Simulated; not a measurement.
**HfS2 (model structure): converging an optical spectrum**

Which mesh, basis and number of bands does the spectrum of HfS2 (model structure) need?

Main program and level: unnamed code; DFT, PBE, plane-wave PAW, default files, scalar-relativistic, independent-particle optical response without local fields.

## 1. Set-up

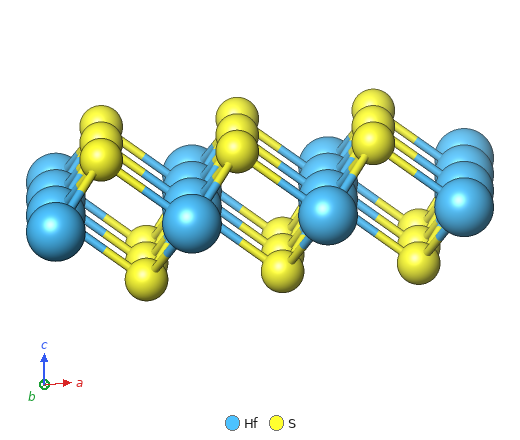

The starting structure, seen nearly edge on (hafnium blue, sulfur yellow). 3×3×1 cells are drawn. Some periodic images of atoms are drawn too.

The cell holds 3 atoms: 1 Hf and 2 S. Its edges and angles: a = 3.549 Å, b = 3.549 Å, c = 29.615 Å, α = 90.0°, β = 90.0°, γ = 60.0°. All Ti replaced by Hf in a single layer of TiS2. Vacuum lies along c. The height across the vacuum is the one that the program set for its solve, not the one typed.

## 2. Relaxation

Spectra hang on bond lengths, so the cell is first brought to its minimum.

input.yaml

```yaml
crystal:
  lattice:
    - [3.54945476, 0.0, 0.0]
    - [1.77486281, 3.07383979, 0.0]
    - [0.0, 0.0, 18.80506101]
  atoms:
    - { symbol: Hf, position: [0.0, 0.0, 0.50008804] }
    - { symbol: S, position: [0.33278501, 0.33278501, 0.57730387] }
    - { symbol: S, position: [0.66604039, 0.66604039, 0.42269613] }
  periodic: [true, true, false]
kpoints:
  mp_grid: { grid: [7, 7, 1] }
scf:
  occupations: { method: fermi_dirac, width: 0.05 }
hamiltonian:
  xc: pbe
  pseudopotentials: { kind: paw }
output:
  forces: true
  stress: true
relax:
  f_tol: 0.02
  max_steps: 50
  cell: {}
```

On the command line:

```
dft run input.yaml --threads 4 --pin off --max-ram 8192MiB --backend cpu --events-out ev --progress --plain --runs-dir out
```

Numbers of over 12 decimals in the logs are rounded to 6 here.

Output:

```text
[...]
F+E_penalty+E_count = -17530.20165549 eV   max|allowed force component| = 7.472e-3 eV/Å   (the final SCF, on the basis selected at the relaxed cell)
  cell:  # Å, volume = 342.4025 Å³
    - [3.653832, -8.075589034909318e-5, 0]
    - [1.826986, 3.164272, 0]
    - [0, 0, 29.614816]
  atoms:
    - { symbol: Hf, position: [-0.000334022, -0.000334022, 0.317513] }
    - { symbol: S, position: [0.332912, 0.332912, 0.366288] }
    - { symbol: S, position: [0.666247, 0.666247, 0.268738] }
[key lines of the parts left out:]
SCF converged after 8 iterations
Free energy (F): -17530.201655 eV
Fermi energy:    -5.763269 eV
P = ½ c Tr σ = 0.0041 N/m
```

The job ended after 12 s (4 threads of Arm Neoverse V2, shared host; peak memory 0.6 GiB; 45 s of CPU time).

The relaxation ends with a largest force component of 0.0075 eV/Å.

## 3. Ground state and bands

The self-consistent density comes first; it also tells whether there is a gap, which decides the occupations and the need for a Drude term.

input.yaml

```yaml
crystal:
  lattice:
    - [3.6538324977, -8.07559e-05, 0.0]
    - [1.8269857265, 3.1642716512, 0.0]
    - [0.0, 0.0, 17.89]
  atoms:
    - { symbol: Hf, position: [-0.0003340223, -0.0003340223, 0.5000007244] }
    - { symbol: S, position: [0.3329122991, 0.3329122991, 0.5807414776] }
    - { symbol: S, position: [0.6662471233, 0.6662471233, 0.4192585224] }
kpoints:
  mp_grid: { grid: [7, 7, 1] }
  band_path:
    path:
      - [0.0, 0.0, 0.0]
      - [0.0, -0.5, 0.0]
      - [0.33333333, -0.33333333, 0.0]
      - [0.0, 0.0, 0.0]
    npoints: 16
scf:
  occupations: { method: fermi_dirac, width: 0.05 }
  n_extra_bands: 7
hamiltonian:
  xc: pbe
  pseudopotentials: { kind: paw }
output:
  forces: true
  stress: true
  populations: true
  write_bands: true
```

Output:

```text
[...]
Crystal: 3 atoms, lattice volume = 206.842 Å³
Basis set: ecut = 420 eV, 3935 PW (Γ), exchange–correlation on 50×50×240 points (8 copies of the dense FFT grid, shifted against one another)
Bands: 26, of which v1, the nominal top of the filled ones, is band 19 counted from 1 (18 counted from 0)
[...]
k-points: 16 of 49 (time reversal used)
[...]
SCF 1 converged in 8 iterations: F = -17530.201648 eV  dr2 = 8.16e-9
[...]
SCF converged after 8 iterations
Free energy (F): -17530.201648 eV
[...]
Fermi energy:    -0.799239 eV
[...]
```

Wall time 4 s (4 threads); peak memory 0.53 GiB.

There is a gap, 1.31 eV on the path, so no carriers' term is needed. The cell is left with forces up to 0.01 eV/Å after its relaxation.

## 4. Spectrum

The spectrum is a sum over vertical transitions between filled and empty bands at the fixed density, so many empty bands are needed.

input.yaml, the sections that differ from step 3:

```yaml
kpoints:
  mp_grid: { grid: [7, 7, 1] }
scf:
  occupations: { method: fixed }
output:
  optics:
    e_range: [0, 15]
    de: 0.05
    sigma: 0.15
    nscf_kmesh: { grid: [18, 18, 1] }
    bands: { spectra_wanted_up_to: 15 }
# crystal, hamiltonian: as in step 3
```

Output:

```text
[...]
Crystal: 3 atoms, lattice volume = 206.842 Å³
Basis set: ecut = 420 eV, 3935 PW (Γ)
Bands: 23, of which v1, the nominal top of the filled ones, is band 19 counted from 1 (18 counted from 0)
[...]
k-points: 16 of 49 (time reversal used)
[...]
SCF 1 converged in 11 iterations: F = -17530.201673 eV  dr2 = 1.11e-12
[...]
SCF converged after 11 iterations
Free energy (F): -17530.201673 eV
[...]
Fermi energy:    -1.444542 eV
[...]
(head of the table of spectra)
# eps_inf(xx yy zz) = 4.151429 4.151430 2.825646
# eps_inf_bands = all
# eps_inf_summed_bands(xx yy zz) = 4.137189 4.137190 2.810894
# eps_inf_completed(xx yy zz) = 4.151429 4.151430 2.825646
# k_sum = mesh_cells
# eps2_relative_error = 0.0009
# eps_inf_relative_error = 0.0038
# f_sum_n_eff(xx yy zz) = 21.189594 21.189591 21.120988 of n_electrons = 38.000000
# f_sum_n_eff_momentum_only(xx yy zz) = 22.968097 22.968096 22.969411
# n_bands = 60
# n_bands_set_by = photon_energy
# valid_up_to_ev = 20.361130
# evaluated_top_ev = 84.600000
# all_electron_strengths = true
# band_completion = completed
# lanczos_steps = 7
# wanted_up_to_ev = 15.000000
# change_inside_cells = 0.0002 (estimated)
```

Elapsed: 67 s, on 4 threads; peak memory 1.8 GiB.

The absorbance of the free sheet, E ∥ x or y has structure finer than the step of the table below, so its rows give means over 1 eV, whole bins alone (the curve runs from 0 to 15 eV). Peaks (eV: height): 2.5: 19.0, 5.4: 17.0, 6.3: 17.3, 8.8: 11.4, 13.3: 8.99.

Table of absorbance of the free sheet, E ∥ x or y by photon energy; means over each step:

| photon energy (eV) | absorbance of the free sheet, E ∥ x or y (%) |
| --- | --- |
| 1 | 0 |
| 2 | 4.01 |
| 3 | 9.95 |
| 4 | 3.58 |
| 5 | 9.01 |
| 6 | 15.2 |
| 7 | 13.3 |
| 8 | 9.44 |
| 9 | 9.90 |
| 10 | 9.82 |
| 11 | 6.32 |
| 12 | 7.07 |
| 13 | 7.41 |
| 14 | 6.67 |

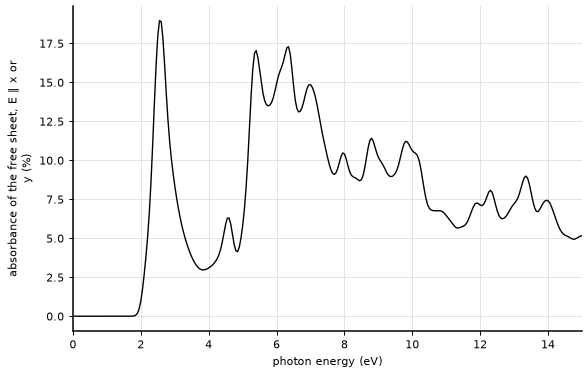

Absorbance of the free sheet, E ∥ x or y, plotted against photon energy.

## 5. K-mesh of the sum at mesh points

A plain sum over mesh points converges slowly, because sharp features of the joint density of states are sampled at few places.

input.yaml, as its differences from that of step 4:

```diff
@@ -21,3 +21,4 @@
     sigma: 0.15
-    nscf_kmesh: { grid: [18, 18, 1] }
+    nscf_kmesh: { grid: [7, 7, 1] }
+    kdotp_interpolation: "off"
     bands: { spectra_wanted_up_to: 15 }
```

The other runs of the series differ from it in this setting alone.

| k-mesh of the sum at mesh points | static polarisability along x (Å) | against the last (%) | curve against the last (%) | time | memory (GiB) |
| --- | --- | --- | --- | --- | --- |
| 7×7×1 | 4.968 | +10.73 | 33.7 | 9.3 s | 0.59 |
| 9×9×1 | 4.656 | +3.77 | 24.7 | 13 s | 0.65 |
| 12×12×1 | 4.52 | +0.74 | 18.9 | 20 s | 0.85 |
| 17×17×1 | 4.488 | +0.04 | 9.6 | 34 s | 1.3 |
| 23×23×1 | 4.486 | +0.00 | 4.9 | 59 s | 2 |
| 31×31×1 | 4.486 | +0.00 | 0.0 | 1.7 min | 3.2 |

The curve's departure is the area between Im ε of a run and of the last, over the area under the last, as far as both reach. Times are for 4 threads of Arm Neoverse V2, shared host.

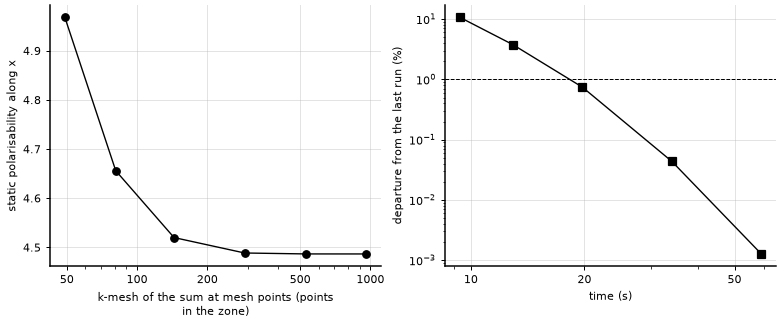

The result against the k-mesh of the sum at mesh points, and its departure from the last run against time; the dashed line marks 1 %.

The absorbance of the free sheet has structure finer than the step of the table below, so its rows give means over 0.5 eV, whole bins alone (the curve runs from 0 to 15 eV). Peaks (eV: height): 7×7×1 2.50: 27.0, 5.70: 15.8, 6.30: 20.3, 7.00: 18.6, 7.90: 12.2, 8.55: 13.5, 9.75: 14.7; 17×17×1 2.80: 17.0, 3.45: 6.47, 5.35: 17.1, 6.30: 18.6, 8.90: 11.6, 9.85: 11.5, 13.35: 8.98; 31×31×1 2.55: 19.0, 5.40: 17.1, 6.35: 17.2, 8.80: 11.4, 13.35: 9.05.

The runs together. The absorbance of the free sheet by photon energy; means over each step:

| photon energy (eV) | 7×7×1 (%) | 17×17×1 (%) | 31×31×1 (%) |
| --- | --- | --- | --- |
| 1.0 | 0 | 0 | 0 |
| 1.5 | 0.00398 | 6.9e-4 | 3.1e-4 |
| 2.0 | 3.97 | 1.92 | 1.84 |
| 2.5 | 18.5 | 14.4 | 14.9 |
| 3.0 | 3.74 | 8.78 | 8.87 |
| 3.5 | 2.54 | 4.58 | 3.99 |
| 4.0 | 4.73 | 2.95 | 3.11 |
| 4.5 | 5.80 | 5.19 | 5.21 |
| 5.0 | 7.23 | 6.99 | 6.99 |
| 5.5 | 15.0 | 15.3 | 15.3 |
| 6.0 | 14.7 | 14.8 | 14.9 |
| 6.5 | 13.3 | 15.3 | 15.0 |
| 7.0 | 15.4 | 14.0 | 14.2 |
| 7.5 | 10.6 | 10.6 | 10.4 |
| 8.0 | 8.45 | 9.60 | 9.77 |
| 8.5 | 10.5 | 9.44 | 9.36 |
| 9.0 | 8.98 | 10.4 | 10.3 |
| 9.5 | 11.6 | 9.43 | 9.53 |
| 10.0 | 9.06 | 10.7 | 10.6 |
| 10.5 | 7.21 | 7.55 | 7.37 |
| 11.0 | 6.84 | 6.38 | 6.41 |
| 11.5 | 6.05 | 5.76 | 5.93 |
| 12.0 | 6.67 | 7.34 | 7.25 |
| 12.5 | 7.70 | 7.02 | 7.01 |
| 13.0 | 6.90 | 7.25 | 7.28 |
| 13.5 | 7.48 | 7.90 | 7.87 |
| 14.0 | 7.68 | 7.07 | 7.04 |
| 14.5 | 5.12 | 5.30 | 5.30 |

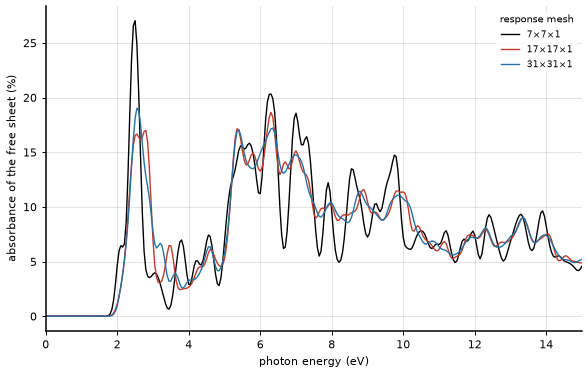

Absorbance of the free sheet, plotted against photon energy.

From 12×12×1 on, the result stays within 1 % of the last run, at 19 % of its time. The whole curve is within 5 % from 23×23×1 on.

## 6. K-mesh with k·p interpolation

Interpolation inside the mesh's cells should converge on much coarser meshes.

input.yaml, as its differences from that of step 5:

```diff
@@ -21,4 +21,3 @@
     sigma: 0.15
-    nscf_kmesh: { grid: [7, 7, 1] }
-    kdotp_interpolation: "off"
+    nscf_kmesh: { grid: [8, 8, 1] }
     bands: { spectra_wanted_up_to: 15 }
```

The other runs of the series differ from it in this setting alone.

```
k-mesh with k·p interpolation  static polarisability along x (Å)  against the last (%)  main peak (eV)  curve against the last (%)  time  memory (GiB)
                        8×8×1                              4.487                 +0.00            2.57                         0.1  26 s           1.1
                      10×10×1                              4.487                 +0.00            2.57                         0.1  29 s           1.2
                      12×12×1                              4.487                 +0.00            2.57                         0.1  39 s           1.2
                      18×18×1                              4.487                 -0.00            2.57                         0.1  67 s           1.8
                      24×24×1                              4.487                 +0.00            2.57                         0.0  91 s           2.7
```

Times are for 4 threads of Arm Neoverse V2, shared host.

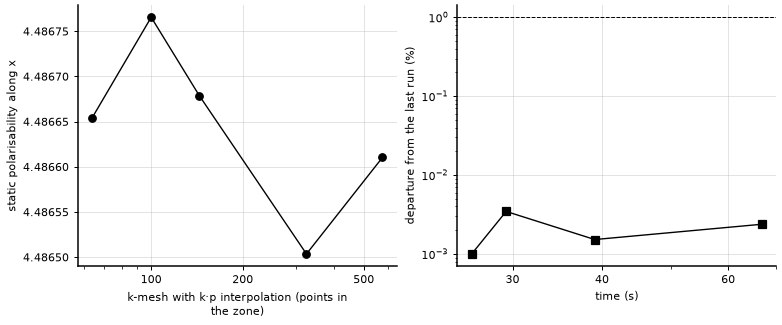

The result against the k-mesh with k·p interpolation, and its departure from the last run against time; the dashed line marks 1 %.

The absorbance of the free sheet has structure finer than the step of the table below, so its rows give means over 0.5 eV, whole bins alone (the curve runs from 0 to 15 eV). Peaks (eV: height): 8×8×1 2.55: 19.0, 5.40: 17.0, 6.35: 17.3, 8.80: 11.4, 13.35: 8.99; 12×12×1 2.55: 19.0, 5.40: 17.0, 6.35: 17.3, 8.80: 11.4, 13.35: 8.99; 24×24×1 2.55: 18.9, 5.40: 17.0, 6.35: 17.3, 8.80: 11.4, 13.35: 8.98.

The runs together. The absorbance of the free sheet by photon energy; means over each step:

```
photon energy (eV)  8×8×1 (%)  12×12×1 (%)  24×24×1 (%)
               1.5     2.8e-4       2.9e-4       2.8e-4
               2.0       1.84         1.84         1.84
               2.5       15.0         15.0         15.0
               3.0       8.82         8.82         8.83
               3.5       3.95         3.94         3.96
               4.0       3.18         3.17         3.18
               4.5       5.21         5.21         5.21
               5.0       6.99         6.99         6.99
               5.5       15.3         15.3         15.3
               6.0       14.9         14.9         14.9
               6.5       15.1         15.1         15.1
               7.0       14.2         14.2         14.2
               7.5       10.4         10.5         10.4
               8.0       9.77         9.76         9.77
               8.5       9.36         9.36         9.37
               9.0       10.3         10.3         10.3
               9.5       9.53         9.53         9.54
              10.0       10.6         10.6         10.6
              10.5       7.39         7.39         7.39
              11.0       6.39         6.39         6.40
              11.5       5.92         5.92         5.93
              12.0       7.25         7.25         7.25
              12.5       7.01         7.01         7.01
              13.0       7.28         7.28         7.29
              13.5       7.86         7.86         7.86
              14.0       7.04         7.04         7.04
              14.5       5.30         5.30         5.30
```

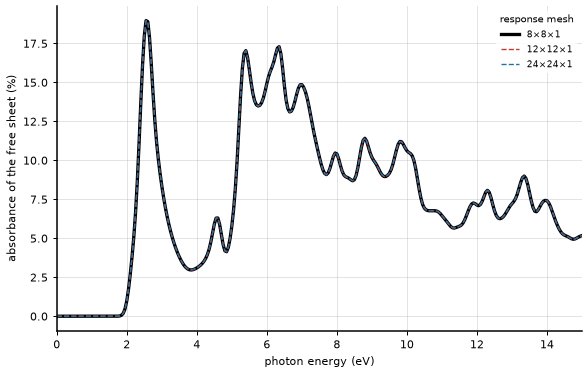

Absorbance of the free sheet, plotted against photon energy.

Even the cheapest run, 8×8×1, lies within 1 % of the last. The whole curve is within 5 % from 8×8×1 on.

## 7. Number of bands

Each empty band adds transitions at higher energy and a little to the static response.

input.yaml, as its differences from that of step 6:

```diff
@@ -21,3 +21,3 @@
     sigma: 0.15
-    nscf_kmesh: { grid: [8, 8, 1] }
-    bands: { spectra_wanted_up_to: 15 }
+    nscf_kmesh: { grid: [18, 18, 1] }
+    bands: { spectra_wanted_up_to: 6 }
```

The other runs of the series differ from it in this setting alone.

| number of bands | polarisability from the summed bands alone (angstrom) | against the last (%) | main peak (eV) | time | memory (GiB) |
| --- | --- | --- | --- | --- | --- |
| 29 bands | 4.283 | -4.35 | 2.57 | 41 s | 1.4 |
| 41 bands | 4.442 | -0.79 | 2.57 | 53 s | 1.6 |
| 60 bands | 4.466 | -0.25 | 2.57 | 67 s | 1.8 |
| 111 bands | 4.474 | -0.09 | 2.57 | 2.1 min | 2.1 |
| 195 bands | 4.478 | +0.00 | 2.57 | 6.4 min | 3.3 |

Times are for 4 threads of Arm Neoverse V2, shared host.

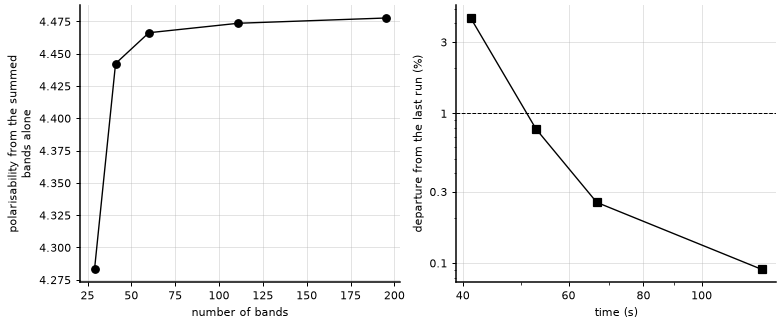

The result against the number of bands, and its departure from the last run against time; the dashed line marks 1 %.

[end of part 1 of 2]

[Logs are printed without paths, hosts, clocks, repeated set-up lines and the standing remarks that a program may print on its own settings, such as how far it seeks lower states.]

[Hosts, paths, dates, database ids (printed as entryN), source tags and the programs' standing remarks are cut or masked in the printed files.]
